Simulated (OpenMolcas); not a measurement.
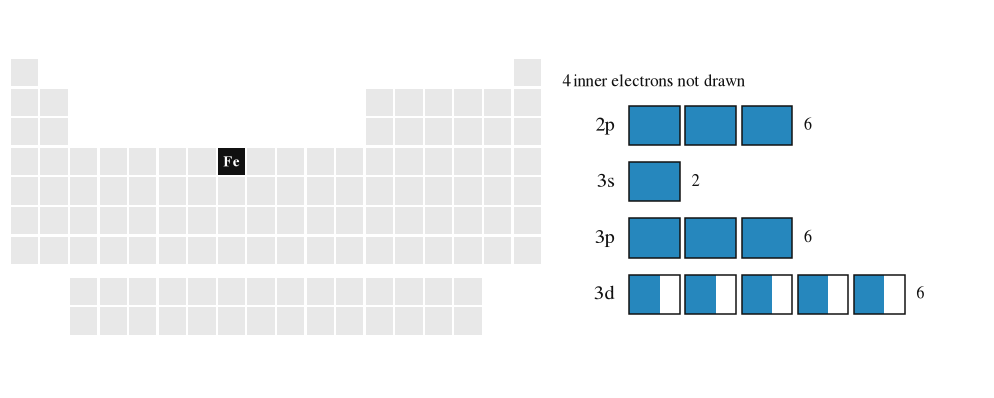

**Figure 1.** Left, the place of iron in the periodic table; right, the outer shells of the leading configuration of the lowest level: a box for each of the 2l + 1 orbitals, shaded by the share of the shell that is filled, with the electron count at the right.

**Multiconfigurational calculation: Fe²⁺ (part 1 of 2)**

- system: Fe²⁺, among 4 point charges of −2.5 e at 1.62 Å, tetrahedron (Td), whose field is part of the energies.
- method: state-averaged CASSCF, active space 6 electrons in the shell 3d, basis ANO-RCC-VDZP, DKH2 scalar Hamiltonian, spin-orbit coupling by RASSI with atomic mean-field integrals (OpenMolcas)

## Input
```
&GATEWAY
Coord
1

Fe 0.0 0.0 0.0
Basis=ANO-RCC-VDZP
Group=NoSym
NoMove
AngMom=0.0 0.0 0.0
AMFI
XField
4 Angstrom 0
0.935307 0.935307 0.935307 -2.500000
0.935307 -0.935307 -0.935307 -2.500000
-0.935307 0.935307 -0.935307 -2.500000
-0.935307 -0.935307 0.935307 -2.500000
&SEWARD
&RASSCF
FileOrb=start.orb
Symmetry=1
Spin=5
nActEl=6 0 0
Inactive=9
Ras2=5
CIRoot=5 5 1
SDav=5
CIMx=300
Iter=120 100
PrWF=0.3
OrbListing=Nothing
MaxOrb=0
SupSym
1
10 10 11 12 13 14 23 24 25 26 27
>>> COPY $Project.JobIph JOB001
&RASSCF
FileOrb=start.orb
Symmetry=1
Spin=3
nActEl=6 0 0
Inactive=9
Ras2=5
CIRoot=45 45 1
SDav=45
CIMx=300
Iter=120 100
PrWF=0.3
OrbListing=Nothing
MaxOrb=0
SupSym
1
10 10 11 12 13 14 23 24 25 26 27
>>> COPY $Project.JobIph JOB002
&RASSCF
FileOrb=start.orb
Symmetry=1
Spin=1
nActEl=6 0 0
Inactive=9
Ras2=5
CIRoot=50 50 1
SDav=50
CIMx=300
Iter=120 100
PrWF=0.3
OrbListing=Nothing
MaxOrb=0
SupSym
1
10 10 11 12 13 14 23 24 25 26 27
>>> COPY $Project.JobIph JOB003
&RASSI
NrOfJobIphs=3 5 45 50
1 2 3 4 5
1 2 3 4 5 6 7 8 9 10 11 12 13 14 15 16 17 18 19 20 21 22 23 24 25 26 27
28 29 30 31 32 33 34 35 36 37 38 39 40 41 42 43 44 45
1 2 3 4 5 6 7 8 9 10 11 12 13 14 15 16 17 18 19 20 21 22 23 24 25 26 27
28 29 30 31 32 33 34 35 36 37 38 39 40 41 42 43 44 45 46 47 48 49 50
IphNames
JOB001
JOB002
JOB003
EJob
SpinOrbit
DIPRint=1.0
SOCoupling=1000.0
Subsets=2
Property=9
'ANGMOM' 1 'ANGMOM' 2 'ANGMOM' 3 'MLTPL  1' 1 'MLTPL  1' 2 'MLTPL  1' 3
'AMFI' 1 'AMFI' 2 'AMFI' 3
SOProperty=3
'ANGMOM' 1 'ANGMOM' 2 'ANGMOM' 3
```

The file start.orb holds starting orbitals from an earlier step. A driver script formed the levels outside the program, from RASSI's spin-orbit matrix and the active-space energies, averaged over the components of each term or state.

Run as:
```bash
OMP_NUM_THREADS=1 MOLCAS_MEM=1689 MOLCAS_PROJECT=a pymolcas a.inp > a.log  # once for each step of the input, in one work folder
```

## Output (extracts)
```
--- SEWARD ---
Basis set label: FE.ANO-RCC...5S4P2D1F.

      Electronic valence basis set:
      ------------------
      Associated Effective Charge  26.000000 au
      Associated Actual Charge     26.000000 au
      Nuclear Model: Point charge

      Shell  nPrim  nBasis  Cartesian Spherical Contaminant
         s      21       5        X
         p      15       4        X
         d      10       2                 X
         f       6       1                 X
                  Relativistic Douglas-Kroll-Hess integrals:
                    - DKH order of Hamiltonian: 2
                    - DKH order of Properties : 0
                  Atomic mean-field integrals
--- RASSCF ---
Wave function specifications:
      -----------------------------

      Number of closed shell electrons          18
      Number of electrons in active shells       6
      Max number of holes in RAS1 space          0
      Max nr of electrons in RAS3 space          0
      Number of inactive orbitals                9
      Number of active orbitals                  5
      Number of secondary orbitals              20
      Spin quantum number                      2.0
      State symmetry                             1
Orbital specifications:
      -----------------------

      Symmetry species                           1
                                                 a
      Frozen orbitals                            0
      Inactive orbitals                          9
      Active orbitals                            5
      RAS1 orbitals                              0
      RAS2 orbitals                              5
      RAS3 orbitals                              0
      Secondary orbitals                        20
      Deleted orbitals                           0
      Number of basis functions                 34
      Number of CSFs                             5
      Number of root(s) required                 5
      Iter CI   SX   CI       RASSCF       Energy    max ROT     max BLB   max BLB  Level Ln srch  Step   QN
          iter iter root      energy       change     param      element    value   shift minimum  type update
 Nr of preliminary CI iterations:   1
      Total energies have been shifted. Add                -1000.00 au
        1   1    6    0  -277.05825715    0.00E+00  -8.99E-02   11  24 1  1.38E-01*  0.00   0.00    SX    NO
        2   1    6    0  -277.06891597   -1.07E-02* -8.35E-02    9  22 1  1.48E-01*  0.00   0.00    SX    NO
        3   1    6    0  -277.06714624    1.77E-03* -7.03E-02    9  22 1 -1.46E-01*  0.00   0.00    SX    NO
        4   1    6    0  -277.06956501   -2.42E-03*  7.37E-02    9  22 1  1.45E-01*  0.00   0.00    SX    NO
        5   1    6    0  -277.06718476    2.38E-03* -2.37E-02    9  22 1 -1.47E-01*  0.00   0.49    LS   YES
        6   1    6    0  -277.08573875   -1.86E-02*  2.50E-02    8  21 1 -5.17E-02*  0.00   1.59    SX   YES
        7   1    6    0  -277.08676833   -1.03E-03* -2.11E-02    9  22 1  4.51E-02*  0.00   0.55    SX   YES
        8   1    6    0  -277.08719187   -4.24E-04* -1.85E-02    9  22 1 -3.82E-02*  0.00   0.53    SX   YES
        9   1    6    0  -277.08754135   -3.49E-04*  1.65E-02    9  22 1  3.41E-02*  0.00   0.53    SX   YES
       10   1    5    0  -277.08771571   -1.74E-04*  1.51E-02    9  22 1 -3.08E-02*  0.00   0.52    SX   YES
        ...
       48   1    5    0  -277.08849810    1.47E-07* -4.55E-03    8  21 1 -1.27E-02*  0.00   0.50    SX   YES
       49   1    5    0  -277.08862954   -1.31E-04*  1.31E-03    8  21 1  5.17E-03*  0.00   0.71    QN   YES
       50   1    4    0  -277.08865536   -2.58E-05* -2.94E-06    9  22 1  1.03E-05   0.00   1.00    QN   YES
       51   1    3    0  -277.08865536   -1.41E-10  -4.48E-07    9  22 1  2.30E-06   0.00   1.17    QN   YES
      Convergence after 51 iterations
       52   1    3    0  -277.08865536   -4.32E-12  -4.48E-07    6  15 1 -5.39E-08   0.00   1.17    QN   YES
      Natural orbitals and occupation numbers for root  1
      sym 1:   2.000000   1.000000   1.000000   1.000000   1.000000
      Natural orbitals and occupation numbers for root  2
      sym 1:   1.000000   2.000000   1.000000   1.000000   1.000000
      Natural orbitals and occupation numbers for root  3
      sym 1:   1.000000   1.000000   1.000000   2.000000   1.000000
::    RASSCF root number  1 Total energy:  -1277.11490845
::    RASSCF root number  2 Total energy:  -1277.11490845
::    RASSCF root number  3 Total energy:  -1277.07115330
::    RASSCF root number  4 Total energy:  -1277.07115330
::    RASSCF root number  5 Total energy:  -1277.07115330
--- RASSCF ---
Wave function specifications:
      -----------------------------

      Number of closed shell electrons          18
      Number of electrons in active shells       6
      Max number of holes in RAS1 space          0
      Max nr of electrons in RAS3 space          0
      Number of inactive orbitals                9
      Number of active orbitals                  5
      Number of secondary orbitals              20
      Spin quantum number                      1.0
      State symmetry                             1
Orbital specifications:
      -----------------------

      Symmetry species                           1
                                                 a
      Frozen orbitals                            0
      Inactive orbitals                          9
      Active orbitals                            5
      RAS1 orbitals                              0
      RAS2 orbitals                              5
      RAS3 orbitals                              0
      Secondary orbitals                        20
      Deleted orbitals                           0
      Number of basis functions                 34
      Number of CSFs                            45
      Number of root(s) required                45
      Iter CI   SX   CI       RASSCF       Energy    max ROT     max BLB   max BLB  Level Ln srch  Step   QN
          iter iter root      energy       change     param      element    value   shift minimum  type update
 Nr of preliminary CI iterations:   1
      Total energies have been shifted. Add                -1000.00 au
        1   1    4    0  -276.93655328    0.00E+00   1.46E-02   13  26 1 -2.07E-02*  0.00   0.00    SX    NO
        2   1    6    0  -276.93681340   -2.60E-04* -1.07E-02    7  20 1 -2.84E-02*  0.00   0.00    SX    NO
        3   1    6    0  -276.93676121    5.22E-05* -1.22E-02    7  20 1  2.56E-02*  0.00   0.00    SX    NO
        4   1    6    0  -276.93666530    9.59E-05* -1.27E-02    7  20 1 -2.79E-02*  0.00   0.00    SX    NO
        5   1    6    0  -276.93659109    7.42E-05* -9.03E-03    7  20 1  2.93E-02*  0.00   0.49    SX   YES
        6   1    5    0  -276.93730694   -7.16E-04* -2.45E-03    7  20 1 -1.11E-02*  0.00   0.72    QN   YES
        7   1    4    0  -276.93743073   -1.24E-04* -6.55E-05    7  20 1 -2.09E-04*  0.00   1.02    QN   YES
        8   1    3    0  -276.93743080   -7.27E-08* -1.03E-06    7  20 1  1.00E-05   0.00   1.00    QN   YES
        9   1    2    0  -276.93743080   -4.89E-11   2.61E-07    7  20 1  1.58E-06   0.00   1.32    QN   YES
      Convergence after  9 iterations
       10   1    2    0  -276.93743080   -2.27E-12   2.61E-07    7  17 1  6.28E-08   0.00   1.32    QN   YES
      Natural orbitals and occupation numbers for root  1
      sym 1:   1.000109   0.166943   1.960353   1.872497   1.000099
      Natural orbitals and occupation numbers for root  2
      sym 1:   1.872752   1.960318   0.166660   0.999886   1.000385
      Natural orbitals and occupation numbers for root  3
      sym 1:   0.166665   0.999882   1.872747   1.000387   1.960319
::    RASSCF root number  1 Total energy:  -1277.03344611
::    RASSCF root number  2 Total energy:  -1277.03344611
::    RASSCF root number  3 Total energy:  -1277.03344611
::    RASSCF root number  4 Total energy:  -1277.01129155
::    RASSCF root number  5 Total energy:  -1277.01129155
::    RASSCF root number  6 Total energy:  -1277.00161026
::    RASSCF root number  7 Total energy:  -1277.00161026
::    RASSCF root number  8 Total energy:  -1277.00161026
::    RASSCF root number  9 Total energy:  -1276.99894366
::    RASSCF root number 10 Total energy:  -1276.99894366
::    RASSCF root number 11 Total energy:  -1276.99894366
::    RASSCF root number 12 Total energy:  -1276.99052645
::    RASSCF root number 13 Total energy:  -1276.98588739
::    RASSCF root number 14 Total energy:  -1276.97298880
::    RASSCF root number 15 Total energy:  -1276.97298880
::    RASSCF root number 16 Total energy:  -1276.97236255
::    RASSCF root number 17 Total energy:  -1276.97236255
::    RASSCF root number 18 Total energy:  -1276.97236255
::    RASSCF root number 19 Total energy:  -1276.96701729
::    RASSCF root number 20 Total energy:  -1276.96701729
::    RASSCF root number 21 Total energy:  -1276.96701729
::    RASSCF root number 22 Total energy:  -1276.96316387
::    RASSCF root number 23 Total energy:  -1276.96316387
::    RASSCF root number 24 Total energy:  -1276.96316387
::    RASSCF root number 25 Total energy:  -1276.94288505
::    RASSCF root number 26 Total energy:  -1276.94288505
::    RASSCF root number 27 Total energy:  -1276.94288505
::    RASSCF root number 28 Total energy:  -1276.93569155
::    RASSCF root number 29 Total energy:  -1276.93569155
::    RASSCF root number 30 Total energy:  -1276.93569155
--- RASSCF ---
Wave function specifications:
      -----------------------------

      Number of closed shell electrons          18
      Number of electrons in active shells       6
      Max number of holes in RAS1 space          0
      Max nr of electrons in RAS3 space          0
      Number of inactive orbitals                9
      Number of active orbitals                  5
      Number of secondary orbitals              20
      Spin quantum number                      0.0
      State symmetry                             1
Orbital specifications:
      -----------------------

      Symmetry species                           1
                                                 a
      Frozen orbitals                            0
      Inactive orbitals                          9
      Active orbitals                            5
      RAS1 orbitals                              0
      RAS2 orbitals                              5
      RAS3 orbitals                              0
      Secondary orbitals                        20
      Deleted orbitals                           0
      Number of basis functions                 34
      Number of CSFs                            50
      Number of root(s) required                50
      Iter CI   SX   CI       RASSCF       Energy    max ROT     max BLB   max BLB  Level Ln srch  Step   QN
          iter iter root      energy       change     param      element    value   shift minimum  type update
 Nr of preliminary CI iterations:   1
      Total energies have been shifted. Add                -1000.00 au
        1   1    4    0  -276.86225474    0.00E+00  -5.70E-03   11  26 1  8.14E-03*  0.00   0.00    SX    NO
        2   1    5    0  -276.86231825   -6.35E-05* -4.31E-03    9  22 1 -1.39E-02*  0.00   0.00    SX    NO
        3   1    5    0  -276.86230179    1.65E-05* -4.78E-03    9  22 1  1.27E-02*  0.00   0.00    SX    NO
        4   1    5    0  -276.86227728    2.45E-05* -5.03E-03    9  22 1 -1.39E-02*  0.00   0.00    SX    NO
        5   1    5    0  -276.86225352    2.38E-05* -3.67E-03    9  22 1  1.47E-02*  0.00   0.49    SX   YES
        6   1    5    0  -276.86243329   -1.80E-04* -1.06E-03    9  22 1 -6.07E-03*  0.00   0.71    QN   YES
        7   1    4    0  -276.86247086   -3.76E-05*  1.55E-05    9  22 1 -6.32E-05   0.00   1.01    QN   YES
        8   1    3    0  -276.86247087   -6.34E-09  -3.11E-07    9  22 1  2.46E-06   0.00   1.00    QN   YES
      Convergence after  8 iterations
        9   1    3    0  -276.86247087   -5.46E-12  -3.11E-07    9  22 1  4.07E-07   0.00   1.00    QN   YES
      Natural orbitals and occupation numbers for root  1
      sym 1:   1.877103   0.186881   1.143063   1.934939   0.858014
      Natural orbitals and occupation numbers for root  2
      sym 1:   0.201204   1.172491   1.879978   1.926335   0.819991
      Natural orbitals and occupation numbers for root  3
      sym 1:   0.499742   1.900371   1.350614   1.911601   0.337672
::    RASSCF root number  1 Total energy:  -1276.98011263
::    RASSCF root number  2 Total energy:  -1276.98011263
::    RASSCF root number  3 Total energy:  -1276.98011263
::    RASSCF root number  4 Total energy:  -1276.97729771
::    RASSCF root number  5 Total energy:  -1276.97729771
::    RASSCF root number  6 Total energy:  -1276.95871861
::    RASSCF root number  7 Total energy:  -1276.95826662
::    RASSCF root number  8 Total energy:  -1276.95609109
::    RASSCF root number  9 Total energy:  -1276.95609109
::    RASSCF root number 10 Total energy:  -1276.95609109
::    RASSCF root number 11 Total energy:  -1276.94906841
::    RASSCF root number 12 Total energy:  -1276.94906841
::    RASSCF root number 13 Total energy:  -1276.94906841
::    RASSCF root number 14 Total energy:  -1276.92827300
::    RASSCF root number 15 Total energy:  -1276.92827300
::    RASSCF root number 16 Total energy:  -1276.92489901
::    RASSCF root number 17 Total energy:  -1276.92489901
::    RASSCF root number 18 Total energy:  -1276.92489901
::    RASSCF root number 19 Total energy:  -1276.91202059
::    RASSCF root number 20 Total energy:  -1276.91202059
::    RASSCF root number 21 Total energy:  -1276.91059635
::    RASSCF root number 22 Total energy:  -1276.89448819
::    RASSCF root number 23 Total energy:  -1276.89448819
::    RASSCF root number 24 Total energy:  -1276.89448819
::    RASSCF root number 25 Total energy:  -1276.88222058
::    RASSCF root number 26 Total energy:  -1276.88222058
::    RASSCF root number 27 Total energy:  -1276.88222058
::    RASSCF root number 28 Total energy:  -1276.86563276
::    RASSCF root number 29 Total energy:  -1276.86563276
::    RASSCF root number 30 Total energy:  -1276.86563276
```

(Continued in part 2.) Outcome of the run: converged.

The OpenMolcas run behind this took 23 s of wall time on one thread of Arm Neoverse V2. The host was shared, so the time is rough.
